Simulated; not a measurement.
# CH3FO3: a spread of methods and bases, part 2 of 2

Gaussian basis; the settings change from run to run. The steps go on from the part before.

## Step 7: PBEsol/6-31G

Set apart from the defaults: atoms shaken by 0.08 Å, finite nuclei, D3(BJ) with three-body dispersion, high accuracy.

File in.yaml:

```yaml
crystal:
  periodic: [false, false, false]
  atoms:
    - {symbol: O, position_ang: [-0.598000, 0.899375, 0.673451]}
    - {symbol: C, position_ang: [0.066693, 0.106983, -0.006759]}
    - {symbol: O, position_ang: [1.193533, 0.073595, 0.555152]}
    - {symbol: O, position_ang: [-0.440375, -1.067859, -0.617232]}
    - {symbol: F, position_ang: [0.432432, 0.839259, -1.409347]}
    - {symbol: H, position_ang: [-1.431985, 1.062934, 0.175655]}
    - {symbol: H, position_ang: [1.885948, -0.540887, 0.069363]}
    - {symbol: H, position_ang: [-0.790404, -1.417683, 0.206968]}
basis:
  gaussian: {orbitals: 6-31G, nuclear_model: gaussian}
hamiltonian: {xc: {name: PBEsol}, dispersion: d3bjatm}
accuracy: high
output: {forces: true}
```

Command:

```
dft run in.yaml --threads 2 --pin off --events-out ev --progress --plain --max-ram 4352MiB
```

What it wrote (excerpt; [...] marks lines left out):

```text
Functional definition: PBEsol
  name "PBEsol"
  cite "Perdew et al., Phys. Rev. Lett. 100, 136406 (2008) doi:10.1103/PhysRevLett.100.136406"
  cite "Perdew, Burke & Ernzerhof, Phys. Rev. Lett. 77, 3865 (1996) doi:10.1103/PhysRevLett.77.3865"
  parent pbesol
[...]
1203 factors; integrals over basis functions are off by at most 3.3e-9 eV
[...]
mean field -9896.17456618 eV, -363.6777074391 hartree, gradient 2.5e-8 eV, S^2 0.000000; 0 other end points of the search recorded, 0 dependent functions left out
[...]
reference -9896.17456796 eV, -363.6777075046 hartree; 21, 21 occupied and 30, 30 virtual orbitals, 1203 factors
Total energy: -9896.20938804 eV, -363.6789871187 hartree
Atom 0 at    -0.598000     0.899375     0.673451 Å, force    -6.685296     3.886721     3.263889 eV/Å
Atom 1 at     0.066693     0.106983    -0.006759 Å, force     3.169322    -0.602415    -9.096183 eV/Å
Atom 2 at     1.193533     0.073595     0.555152 Å, force     7.830692    -3.440502     2.129082 eV/Å
Atom 3 at    -0.440375    -1.067859    -0.617232 Å, force    -0.115309     0.741001     0.473022 eV/Å
Atom 4 at     0.432432     0.839259    -1.409347 Å, force    -0.819694    -0.453654     0.952690 eV/Å
Atom 5 at    -1.431985     1.062934     0.175655 Å, force    -0.573866     0.707049     0.278953 eV/Å
Atom 6 at     1.885948    -0.540887     0.069363 Å, force    -1.505595     1.393294     0.884943 eV/Å
Atom 7 at    -0.790404    -1.417683     0.206968 Å, force    -1.300254    -2.231496     1.113603 eV/Å
Dipole moment:    -0.316011    -0.476954     0.414633 e Å
```

Wall time 1.4 s (2 threads of Intel Xeon 6975P-C, shared host).

Largest force 9.651 eV/Å, dipole 3.39 D.

## Step 8: CCSD(T)/def2-SVP

Set apart from the defaults: charge -1, multiplicity 2, correlated electrons set to outside_noble_gas, 4 DIIS vectors.

File in.yaml:

```yaml
crystal:
  periodic: [false, false, false]
  atoms:
    - {symbol: O, position_ang: [-0.739824, 0.924757, 0.670691]}
    - {symbol: C, position_ang: [0.088584, 0.173936, -0.105786]}
    - {symbol: O, position_ang: [1.244300, 0.042164, 0.601237]}
    - {symbol: O, position_ang: [-0.462708, -1.034911, -0.492324]}
    - {symbol: F, position_ang: [0.328027, 0.805624, -1.293413]}
    - {symbol: H, position_ang: [-1.563038, 1.035745, 0.183871]}
    - {symbol: H, position_ang: [1.848393, -0.480852, 0.064096]}
    - {symbol: H, position_ang: [-0.651534, -1.523665, 0.315828]}
basis:
  gaussian: {orbitals: def2-SVP}
total_charge: -1
magnetization: {spin_polarized: true, initial_magnetization: 1}
hamiltonian: {xc: {name: HF}}
correlation: {method: ccsd_t, electrons: outside_noble_gas, diis_vectors: 4}
```

The command is unchanged.

What it wrote (excerpt; [...] marks lines left out):

```text
Functional definition: HF
  name "HF"
  cite "Fock, Z. Phys. 61, 126 (1930) doi:10.1007/BF01340294"
  parent pbe
[...]
820 factors; integrals over basis functions are off by at most 1.2e-3 eV
[...]
a density is far from that of the atoms, so the factors are made again for it
867 factors; integrals over basis functions are off by at most 1.0e-3 eV
[...]
mean field -9883.77391762 eV, -363.2219920098 hartree, gradient 2.6e-6 eV, S^2 0.751564; 11 other end points of the search recorded, 0 dependent functions left out
determinant -9883.77391762 eV, -363.2219920098 hartree, with singles and doubles -9908.48989079 eV, -364.1302872708 hartree
determinant -9882.61519696 eV, -363.1794098110 hartree, with singles and doubles -9907.40149073 eV, -364.0902893065 hartree
determinant -9882.59980487 eV, -363.1788441623 hartree, with singles and doubles -9907.31167957 eV, -364.0869888072 hartree
5 core orbitals not correlated: weight in the atoms' cores, before any rotation towards them, 1.000 or more for the frozen orbitals, at most 0.000 for the correlated occupied ones
reference -9883.77391762 eV, -363.2219920098 hartree; 17, 16 occupied and 63, 64 virtual orbitals, 867 factors
second order -24.10508131 eV of doubles, -0.00000000 eV of singles
cycle   1  -24.72254663 eV  change   -6.6e-3 eV  update   4.7e-3
[...]
cycle  10  -24.72536416 eV  change    2.2e-5 eV  update   1.7e-5
perturbative correction -0.59231310 eV, -0.0217671049 hartree
Total energy: -9909.09159488 eV, -364.1523994882 hartree
```

Run time: 28 s. Hardware: 2 threads of Intel Xeon 6975P-C, shared host; peak memory 0.73 GiB.

⟨S²⟩ 0.752, T1 0.042.

## Step 9: HSE06/6-31++G**

Set apart from the defaults: multiplicity 3, coordinates scaled by 1.05.

File in.yaml:

```yaml
crystal:
  periodic: [false, false, false]
  atoms:
    - {symbol: O, position_ang: [-0.776815, 0.970995, 0.704225]}
    - {symbol: C, position_ang: [0.093013, 0.182633, -0.111076]}
    - {symbol: O, position_ang: [1.306515, 0.044272, 0.631299]}
    - {symbol: O, position_ang: [-0.485844, -1.086657, -0.516940]}
    - {symbol: F, position_ang: [0.344429, 0.845905, -1.358083]}
    - {symbol: H, position_ang: [-1.641190, 1.087532, 0.193064]}
    - {symbol: H, position_ang: [1.940812, -0.504895, 0.067301]}
    - {symbol: H, position_ang: [-0.684110, -1.599848, 0.331620]}
basis:
  gaussian: {orbitals: "6-31++G**"}
magnetization: {spin_polarized: true, initial_magnetization: 2}
hamiltonian: {xc: {name: HSE06}}
output: {forces: true}
```

Launched as before.

What it wrote (excerpt; [...] marks lines left out):

```text
Functional definition: HSE06
  name "HSE06"
  cite "Heyd, Scuseria & Ernzerhof, J. Chem. Phys. 118, 8207 (2003) doi:10.1063/1.1564060"
  cite "Krukau, Vydrov, Izmaylov & Scuseria, J. Chem. Phys. 125, 224106 (2006) doi:10.1063/1.2404663"
  cite "Heyd & Scuseria, J. Chem. Phys. 120, 7274 (2004) doi:10.1063/1.1668634"
  cite "Ernzerhof & Perdew, J. Chem. Phys. 109, 3313 (1998) doi:10.1063/1.476928"
  cite "Perdew, Burke & Ernzerhof, Phys. Rev. Lett. 77, 3865 (1996) doi:10.1103/PhysRevLett.77.3865"
  parent pbe
[...]
  # The whole range is PBE's own exchange, as in plane waves. The composition of these papers is wPBEh.
[...]
1011 factors; their error is unknown
113 factors; integrals over basis functions are off by at most 7.2e-7 eV
[...]
mean field -9926.53601066 eV, -364.7934699440 hartree, gradient 1.7e-5 eV, S^2 2.008638; 6 other end points of the search recorded, 0 dependent functions left out
[...]
reference -9926.53606369 eV, -364.7934718929 hartree; 22, 20 occupied and 91, 93 virtual orbitals, 1011 factors
Total energy: -9926.53606369 eV, -364.7934718929 hartree
Atom 0 at    -0.776815     0.970995     0.704225 Å, force     0.976380    -2.073508    -2.019296 eV/Å
Atom 1 at     0.093013     0.182633    -0.111076 Å, force     0.813157     1.856552    -0.359010 eV/Å
Atom 2 at     1.306515     0.044272     0.631299 Å, force    -2.307485    -0.611344    -1.905066 eV/Å
Atom 3 at    -0.485844    -1.086657    -0.516940 Å, force     1.194920     2.701326    -0.190142 eV/Å
Atom 4 at     0.344429     0.845905    -1.358083 Å, force    -0.486391    -1.281679     2.394333 eV/Å
Atom 5 at    -1.641190     1.087532     0.193064 Å, force     0.574227     0.005464     0.304613 eV/Å
Atom 6 at     1.940812    -0.504895     0.067301 Å, force    -0.362662     0.421094     0.337973 eV/Å
Atom 7 at    -0.684110    -1.599848     0.331620 Å, force    -0.402145    -1.017905     1.436595 eV/Å
Dipole moment:     0.120196     0.285993    -0.203822 e Å
```

Run time: 8 s. Hardware: 2 threads of Intel Xeon 6975P-C, shared host.

Largest force 3.055 eV/Å, dipole 1.78 D, ⟨S²⟩ 2.009.

## Step 10: wPBEh/aug-cc-pVTZ

Options: charge +1, multiplicity 2, the search for lower states set to full.

File in.yaml:

```yaml
crystal:
  periodic: [false, false, false]
  atoms:
    - {symbol: O, position_ang: [-0.739824, 0.924757, 0.670691]}
    - {symbol: C, position_ang: [0.088584, 0.173936, -0.105786]}
    - {symbol: O, position_ang: [1.244300, 0.042164, 0.601237]}
    - {symbol: O, position_ang: [-0.462708, -1.034911, -0.492324]}
    - {symbol: F, position_ang: [0.328027, 0.805624, -1.293413]}
    - {symbol: H, position_ang: [-1.563038, 1.035745, 0.183871]}
    - {symbol: H, position_ang: [1.848393, -0.480852, 0.064096]}
    - {symbol: H, position_ang: [-0.651534, -1.523665, 0.315828]}
basis:
  gaussian: {orbitals: aug-cc-pVTZ}
total_charge: 1
magnetization: {spin_polarized: true, initial_magnetization: 1}
hamiltonian: {xc: {name: wPBEh}}
scf: {lower_state_search: full}
```

Same command.

What it wrote (excerpt; [...] marks lines left out):

```text
Functional definition: wPBEh
  name "wPBEh"
  cite "Heyd, Scuseria & Ernzerhof, J. Chem. Phys. 118, 8207 (2003) doi:10.1063/1.1564060"
  cite "Krukau, Vydrov, Izmaylov & Scuseria, J. Chem. Phys. 125, 224106 (2006) doi:10.1063/1.2404663"
  cite "Heyd & Scuseria, J. Chem. Phys. 120, 7274 (2004) doi:10.1063/1.1668634"
  cite "Ernzerhof & Perdew, J. Chem. Phys. 109, 3313 (1998) doi:10.1063/1.476928"
  cite "Perdew, Burke & Ernzerhof, Phys. Rev. Lett. 77, 3865 (1996) doi:10.1103/PhysRevLett.77.3865"
  parent pbe
[...]
1257 factors; their error is unknown
105 factors; integrals over basis functions are off by at most 1.1e-6 eV
[...]
mean field -9927.55698689 eV, -364.8309901284 hartree, gradient 2.1e-5 eV, S^2 0.758069; 7 other end points of the search recorded, 0 dependent functions left out
reference -9927.55702988 eV, -364.8309917083 hartree; 21, 20 occupied and 278, 279 virtual orbitals, 1257 factors
Total energy: -9927.55702988 eV, -364.8309917083 hartree
```

Run time: 41 s. Hardware: 2 threads of Intel Xeon 6975P-C, shared host; peak memory 1.2 GiB.

⟨S²⟩ 0.758.

## Step 11: All runs side by side

| level | charge | multiplicity | geometry | functions | energy (eV) | time |
| --- | --- | --- | --- | --- | --- | --- |
| B97/aug-cc-pVTZ | 0 | 1 | relaxed | 299 | -9944.974 | 8 s |
| LC-wPBE/aug-cc-pVDZ | 0 | 1 | relaxed | 142 | -9940.347 | 1.6 s |
| wB97M-V/6-31G* | 0 | 1 | shaken | 81 | -9939.171 | 2 s |
| r2SCAN0/ANO-RCC-VTZP | 0 | 1 | shaken | 192 | -9949.981 | 7.5 s |
| SVWN5/def2-TZVPP | 0 | 1 | relaxed | 197 | -9878.909 | 0.95 s |
| PBEsol/6-31G | 0 | 1 | shaken | 51 | -9896.209 | 1.4 s |
| CCSD(T)/def2-SVP | -1 | 2 | relaxed | 85 | -9909.092 | 28 s |
| HSE06/6-31++G** | 0 | 3 | scaled | 113 | -9926.536 | 8 s |
| wPBEh/aug-cc-pVTZ | 1 | 2 | relaxed | 299 | -9927.557 | 41 s |

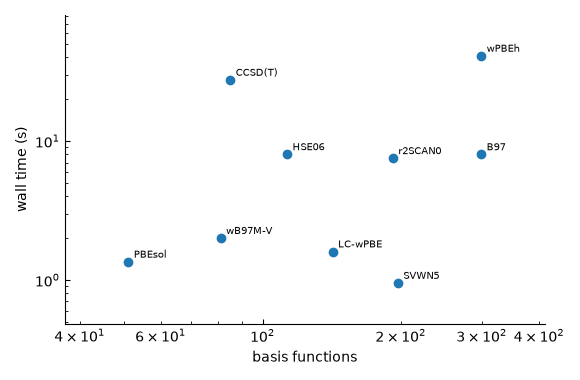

Wall time against the number of basis functions (shared host).

## Step 12: Summary of results

This closing draws on all 2 parts.

| quantity | value |
| --- | --- |
| runs | 9 |
| quickest | SVWN5/def2-TZVPP, 0.95 s |
| slowest | wPBEh/aug-cc-pVTZ, 41 s |
| spread of total energies, same state and geometry | 66.1 eV |
| dipole, same state and geometry | 1.82 to 1.88 D |

In words: Run time spans a factor of 43, from SVWN5/def2-TZVPP to wPBEh/aug-cc-pVTZ. The jobs differ in tasks and options as well as level. Total energies at one charge and spin differ by 66 eV between levels, so only differences within one level mean anything. At the PBE0-D4/def2-TZVP geometry and in the same state, runs without warnings or point charges leave forces up to 0.65 eV/Å (SVWN5/def2-TZVPP), against 11.0 eV/Å where the atoms were moved. At that geometry and state the dipole changes by 3 % between the lowest and highest value.
